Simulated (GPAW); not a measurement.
# LiCNO (R3m): changed settings of a GW run in GPAW

What do changed inputs do to GW on LiCNO (R3m)?

Program: GPAW 26.7.0. Level of theory: LDA and many-body steps on it, plane waves. Results are calculated unless marked as measured.

### 1. Set-up

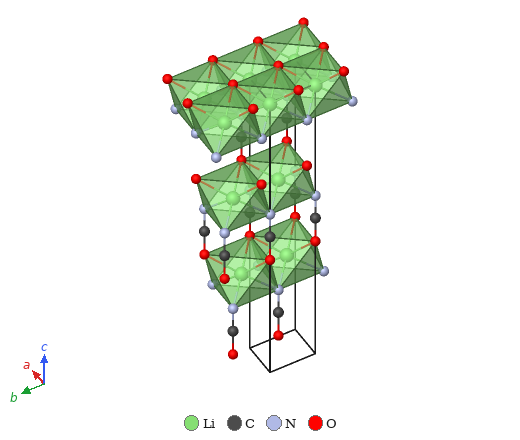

The starting structure, seen from a free direction (lithium green, carbon dark grey, nitrogen light blue, oxygen red). 1×2×1 cells are drawn. This picture shows the conventional cell, with its axes. Some periodic images of atoms are drawn too.

Structure file:

```xyz
4
Lattice="1.6440 0.9492 4.7621 -1.6440 0.9492 4.7621 0.0000 -1.8983 4.7621" Properties=species:S:1:pos:R:3 pbc="T T T"
Li    0.0000    0.0000    0.0751
C     0.0000    0.0000    7.1068
N     0.0000    0.0000    5.9139
O     0.0000    0.0000    8.3336
```

The cell and positions are those that the Materials Project relaxed with its own functionals (PBE, PBE+U or r2SCAN), kept fixed.

### 2. Base

This step: GPAW 26.7.0; G0W0 on LDA, plane waves, PAW.

Now the one-shot GW correction: screening in the RPA, then the self-energy of the levels asked for.

File run.py:

```python
import json
import numpy as np
from gpaw.mpi import world
from gpaw.response.g0w0 import G0W0

gw = G0W0('full.gpw',
    filename='gw',
    kpts=[0, 12],
    bands=(6, 10),
    ecut=48,
    nbands=33,
    integrate_gamma='WS',
    ppa=True)
gw.calculate()
res = {mode: {k: v for k, v in r.items() if k != 'sigma_eskwn'}
       for mode, r in gw.all_results.items()}

if world.rank == 0:
    with open('result.json', 'w') as f:
        json.dump(res, f, default=lambda x: x.tolist())
```

On the command line:

```sh
mpirun -n 4 gpaw python run.py
```

Numbers of over 12 decimals in the logs are rounded to 6 here.

Log:

```text
Using integrator: PointIntegrator
FrequencyGridDescriptor(from 0.000+0.000j to 0.000+27.211j eV, 2 points)
Nonperiodic BCs:  [False False False]
Using integrator: PointIntegrator
FrequencyGridDescriptor(from 0.000+0.000j to 0.000+27.211j eV, 2 points)
Nonperiodic BCs:  [False False False]
  ___  _ _ _
 |   || | | |
 | | || | | |
 |__ ||_____|
 |___|

BZ k-points: Symmetries present (total): 6

  [... matrices ...]
64 k-points: 4 x 4 x 4 Monkhorst-Pack grid + [1/8,1/8,1/8]
13 k-points in the irreducible part of the Brillouin zone
       k-points in crystal coordinates                weights
   0:     0.00000000    0.00000000    0.00000000          1/64
   1:     0.25000000    0.00000000   -0.25000000          6/64
   2:     0.25000000    0.00000000    0.00000000          6/64
   3:     0.25000000    0.25000000   -0.25000000          6/64
   4:     0.25000000    0.25000000    0.00000000          6/64
   5:     0.25000000    0.25000000    0.25000000          2/64
   6:     0.50000000    0.00000000    0.00000000          3/64
   7:     0.50000000    0.25000000   -0.25000000          6/64
   8:     0.50000000    0.25000000    0.00000000         12/64
   9:     0.50000000    0.25000000    0.25000000          6/64
          ...
  12:     0.50000000    0.50000000    0.50000000          1/64

Distributing spins, k-points and bands (1 x 2 x 4) over 4 processes
Number of blocks: 1

Quasi particle states:
k-points (IBZ indices): [0, 12]
Band range: (6, 10)
  [... matrices ...]
Computational parameters:
Plane wave cut-off: 48 eV
Number of bands: 33
Coulomb cutoff: None
Broadening: 0.1 eV

fxc modes: GW
Kernel: RPA
Using Godby-Needs plasmon-pole approximation:
  Fitting energy: i*E0, E0 = 1.000 Hartree
Summing all q:

Calculating screened Coulomb potential
No Coulomb truncation
FrequencyGridDescriptor(from 0.000+0.000j to 0.000+27.211j eV, 2 points)
Removing empty qpoint cache files...

Calculating chi0 body with:
    Ground state adapter containing:
    Number of spins: 1
    Number of kpoints: 64
    Number of irreducible kpoints: 13
    Number of completely occupied states: 8
    Number of partially occupied states: 8
    Occupied states memory: 3.2958984375 M / cpu

    Linear response parametrization:
    q_c: [0.0, 0.0, 0.0]
    Number of frequency points: 2
    Planewave cutoff: 48.0
    Number of bands: 33
    Number of planewaves: 29
    Broadening (eta): 1e-06
    comm.size: 4
    kncomm.size: 4
    blockcomm.size: 1

    Memory estimate of potentially large arrays:
        chi0_wGG: 0.025665 M / cpu
Integrating chi0 body.

Symmetries of q_c:
    Direct symmetries (Uq -> q): 6
    Indirect symmetries (TUq -> q): 6
In total 12 allowed symmetries.

  [... matrices ...]
13 groups of equivalent kpoints. 79.6875% reduction.

Integral kind: response function
Integrating chi0 head and wings.

Symmetries of q_c:
    Direct symmetries (Uq -> q): 6
    Indirect symmetries (TUq -> q): 6
In total 12 allowed symmetries.

  [... matrices ...]
13 groups of equivalent kpoints. 79.6875% reduction.

Integral kind: response function wings

Calculating chi0 body with:
    Ground state adapter containing:
    Number of spins: 1
    Number of kpoints: 64
    Number of irreducible kpoints: 13
    Number of completely occupied states: 8
    Number of partially occupied states: 8
    Occupied states memory: 3.2958984375 M / cpu

    Linear response parametrization:
[... the further q-points ...]

Results:
f:      Occupation numbers
eps:     KS-eigenvalues [eV]
vxc:     KS vxc [eV]
exx:     Exact exchange [eV]
sigma:   Self-energies [eV]
dsigma:  Self-energy derivatives
Z:       Renormalization factors
qp:      QP-energies [eV]

k-point 0 (0): (0.000, 0.000, 0.000)                GW
band       f     eps     vxc     exx   sigma  dsigma       Z      qp
                                                                   GW
   6   1.000   0.316 -18.716 -22.647   2.831  -0.208   0.828  -0.595
   7   1.000   0.316 -18.716 -22.647   2.829  -0.208   0.828  -0.597
   8   0.000   4.954 -11.398  -6.276  -2.975  -0.145   0.873   6.828
   9   0.000   8.280 -17.334 -10.177  -2.713  -0.196   0.836  11.996

k-point 1 (12): (0.500, 0.500, 0.500)                GW
band       f     eps     vxc     exx   sigma  dsigma       Z      qp
                                                                   GW
   6   1.000   0.467 -18.907 -22.775   2.822  -0.208   0.828  -0.399
   7   1.000   0.467 -18.907 -22.775   2.820  -0.208   0.828  -0.401
   8   0.000   5.240 -10.652  -5.520  -2.913  -0.143   0.875   7.182
   9   0.000   8.105 -17.240 -10.194  -2.661  -0.195   0.837  11.775
```

Elapsed: 22 s, on 4 MPI ranks of Arm Neoverse V1, shared host; peak memory 1.5 GiB; 88 s of CPU time.

Numbers from this step:

| Quantity | Value |
| --- | --- |
| G0W0 gap on the points computed | 7.227 eV |
| least direct G0W0 gap on the computed points | 7.423 eV |
| Z at the valence top | 0.8280 |
| Z at the conduction bottom | 0.8730 |
| starting gap on the mesh | 4.486 eV |
| k of the valence top | 0.5, 0.5, 0.5 |
| k of the conduction bottom | 0, 0, 0 |

The gap on the mesh goes from 4.49 eV to 7.23 eV, a correction of +2.74 eV.

### 3. Treatment of q = 0

run.py, as its differences from that of step 2:

```diff
@@ -9,5 +9,5 @@
     bands=(6, 10),
-    ecut=48,
-    nbands=33,
-    integrate_gamma='WS',
+    ecut=64,
+    nbands=51,
+    integrate_gamma='1BZ',
     ppa=True)
```

On the command line:

```sh
mpirun -n 4 gpaw python run.py
```

Log:

```text
Using integrator: PointIntegrator
FrequencyGridDescriptor(from 0.000+0.000j to 0.000+27.211j eV, 2 points)
Nonperiodic BCs:  [False False False]
Using integrator: PointIntegrator
FrequencyGridDescriptor(from 0.000+0.000j to 0.000+27.211j eV, 2 points)
Nonperiodic BCs:  [False False False]
  ___  _ _ _
 |   || | | |
 | | || | | |
 |__ ||_____|
 |___|

BZ k-points: Symmetries present (total): 6

  [... matrices ...]
64 k-points: 4 x 4 x 4 Monkhorst-Pack grid + [1/8,1/8,1/8]
13 k-points in the irreducible part of the Brillouin zone
       k-points in crystal coordinates                weights
   0:     0.00000000    0.00000000    0.00000000          1/64
   1:     0.25000000    0.00000000   -0.25000000          6/64
   2:     0.25000000    0.00000000    0.00000000          6/64
[...]
9:     0.50000000    0.25000000    0.25000000          6/64
          ...
  12:     0.50000000    0.50000000    0.50000000          1/64

Distributing spins, k-points and bands (1 x 2 x 4) over 4 processes
Number of blocks: 1

Quasi particle states:
k-points (IBZ indices): [0, 12]
Band range: (6, 10)
  [... matrices ...]
Computational parameters:
Plane wave cut-off: 64 eV
Number of bands: 51
Coulomb cutoff: None
Broadening: 0.1 eV

fxc modes: GW
Kernel: RPA
Using Godby-Needs plasmon-pole approximation:
  Fitting energy: i*E0, E0 = 1.000 Hartree
Summing all q:

Calculating screened Coulomb potential
No Coulomb truncation
FrequencyGridDescriptor(from 0.000+0.000j to 0.000+27.211j eV, 2 points)
Removing empty qpoint cache files...

Calculating chi0 body with:
    Ground state adapter containing:
    Number of spins: 1
    Number of kpoints: 64
    Number of irreducible kpoints: 13
    Number of completely occupied states: 8
    Number of partially occupied states: 8
[...]
Number of frequency points: 2
    Planewave cutoff: 64.0
    Number of bands: 51
    Number of planewaves: 55
    Broadening (eta): 1e-06
    comm.size: 4
    kncomm.size: 4
    blockcomm.size: 1

    Memory estimate of potentially large arrays:
        chi0_wGG: 0.092316 M / cpu
Integrating chi0 body.

Symmetries of q_c:
    Direct symmetries (Uq -> q): 6
    Indirect symmetries (TUq -> q): 6
In total 12 allowed symmetries.

  [... matrices ...]
13 groups of equivalent kpoints. 79.6875% reduction.

Integral kind: response function
Integrating chi0 head and wings.

Symmetries of q_c:
    Direct symmetries (Uq -> q): 6
    Indirect symmetries (TUq -> q): 6
In total 12 allowed symmetries.

  [... matrices ...]
13 groups of equivalent kpoints. 79.6875% reduction.

Integral kind: response function wings

Calculating chi0 body with:
    Ground state adapter containing:
    Number of spins: 1
    Number of kpoints: 64
    Number of irreducible kpoints: 13
    Number of completely occupied states: 8
    Number of partially occupied states: 8
    Occupied states memory: 3.2958984375 M / cpu

    Linear response parametrization:
[... the further q-points ...]

Results:
f:      Occupation numbers
eps:     KS-eigenvalues [eV]
vxc:     KS vxc [eV]
exx:     Exact exchange [eV]
sigma:   Self-energies [eV]
dsigma:  Self-energy derivatives
Z:       Renormalization factors
qp:      QP-energies [eV]

k-point 0 (0): (0.000, 0.000, 0.000)                GW
band       f     eps     vxc     exx   sigma  dsigma       Z      qp
                                                                   GW
   6   1.000   0.316 -18.716 -22.647   2.644  -0.215   0.823  -0.744
   7   1.000   0.316 -18.716 -22.647   2.644  -0.215   0.823  -0.744
   8   0.000   4.954 -11.398  -6.276  -3.120  -0.147   0.872   6.699
[...]
k-point 1 (12): (0.500, 0.500, 0.500)                GW
band       f     eps     vxc     exx   sigma  dsigma       Z      qp
                                                                   GW
[...]
8   0.000   5.240 -10.652  -5.520  -3.077  -0.144   0.874   7.036
   9   0.000   8.105 -17.240 -10.194  -2.942  -0.204   0.830  11.513
```

Run time: 4.9 min. Hardware: 4 MPI ranks; peak memory 1.4 GiB.

This step gave:

```yaml
g0w0_gap_on_the_points_computed: 7.250 eV
least_direct_g0w0_gap_on_the_computed_points: 7.443 eV
z_at_the_valence_top: 0.8233
z_at_the_conduction_bottom: 0.8716
starting_gap_on_the_mesh: 4.486 eV
k_of_the_valence_top: 0.5, 0.5, 0.5
k_of_the_conduction_bottom: 0, 0, 0
```

Against G0W0 in GPAW (4×4×4 mesh, 33 bands, screening to 48 eV, Godby-Needs plasmon pole), the gap moves by +0.022 eV.

### 4. Correction for sheets without truncation

run.py, as its differences from that of step 3:

```diff
@@ -11,4 +11,5 @@
     nbands=51,
-    integrate_gamma='1BZ',
-    ppa=True)
+    integrate_gamma='sphere',
+    ppa=True,
+    q0_correction=True)
 gw.calculate()
```

On the command line:

```sh
mpirun -n 4 gpaw python run.py
```

Log:

```text
Using integrator: PointIntegrator
FrequencyGridDescriptor(from 0.000+0.000j to 0.000+27.211j eV, 2 points)
Nonperiodic BCs:  [False False False]
Using integrator: PointIntegrator
FrequencyGridDescriptor(from 0.000+0.000j to 0.000+27.211j eV, 2 points)
Nonperiodic BCs:  [False False False]

--- the script ended with ---
AssertionError
```

Elapsed: 12 s, on 4 MPI ranks; peak memory 0.68 GiB.

The run stopped with an error after 12 s.

The fault put into this input: correction for sheets without truncation.

### 5. Side by side

Times are wall times on 4 MPI ranks of Arm Neoverse V1, shared host, good to a factor of about two.

```csv
run,mesh,bands,screening cutoff (eV),DFT gap (eV),gap on the mesh (eV),direct (eV),time
base,4×4×4,33,48,4.486,7.227,7.423,22 s
treatment of q = 0,4×4×4,51,64,4.486,7.250,7.443,4.9 min
```

### 6. What came out

- base: 7.227 eV
- treatment of q = 0: 7.250 eV
- known limits: not at the basis limit

Treatment of q = 0: +0.022 eV against base (keys changed: ecut_chi, nbands and integrate_gamma; the shift is their joint effect). Bands and cutoff are finite, so the gap is not at the basis limit. The miss can reach some tenths of an eV and take either sign; the mesh is an error of its own. These stock PAW sets were not made for GW. In the G0W0 runs levels were corrected at 2 k points alone, so a gap called «on the mesh» is the least over those, and an edge elsewhere would be missed.

[Paths, hosts, dates, memory and timing lines, banners, echoed tables and standing remarks are left out of the program output.]

[Logs are printed without paths, hosts, clocks, repeated set-up lines and the standing remarks that a program may print on its own settings, such as how far it seeks lower states.]

[Runs of the session that timed out or met a known fault of the program may be left out.]

[Hosts, paths, dates, database ids (printed as entryN), source tags and the programs' standing remarks are cut or masked in the printed files.]
